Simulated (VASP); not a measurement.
# Density of states of In

In, tetragonal, space group I4/mmm (No. 139), with a = 3.260 Å and c = 4.798 Å. Calculated in VASP with the PBEsol functional (17 × 17 × 17 k-points). The cell was relaxed with PBEsol. Zero is the Fermi level.

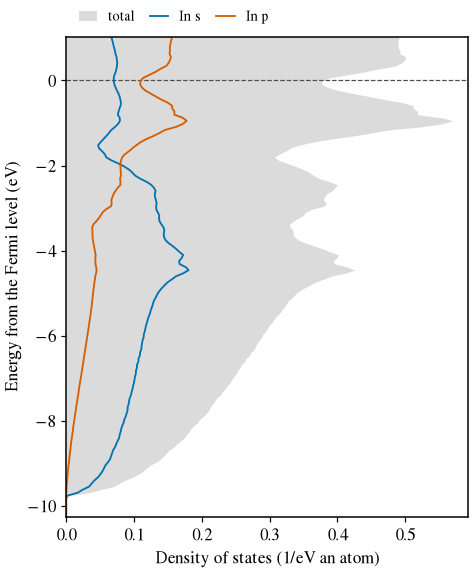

The density of states at the Fermi level is 0.38 per eV and atom. By $\gamma = \pi^2 k_B^2 N(E_F)/3$ this means an electronic heat capacity of 0.89 mJ/(mol K²) times the temperature, before electron–phonon coupling raises it. From about −9.8 eV up to zero the filled states follow one another without a break and hold 3 electrons an atom; taken together they are a mix of In s (35 %) and In p (15 %). Of the uppermost eV alone In s makes up only about 15 %. The run's other 10 electrons an atom lie deeper. The curves by orbital and the shares of the total count only what lies inside spheres round the atoms; the rest lies between them. Spin–orbit coupling is left out; with In in the crystal it would split and shift some of these bands.

The run (VASP, SCF and DOS, PBEsol, In, 1 atom, k-mesh 17×17×17, cutoff 400 eV) took 20 s on 2 MPI ranks of Intel Xeon 6975P-C (Granite Rapids), shared host.
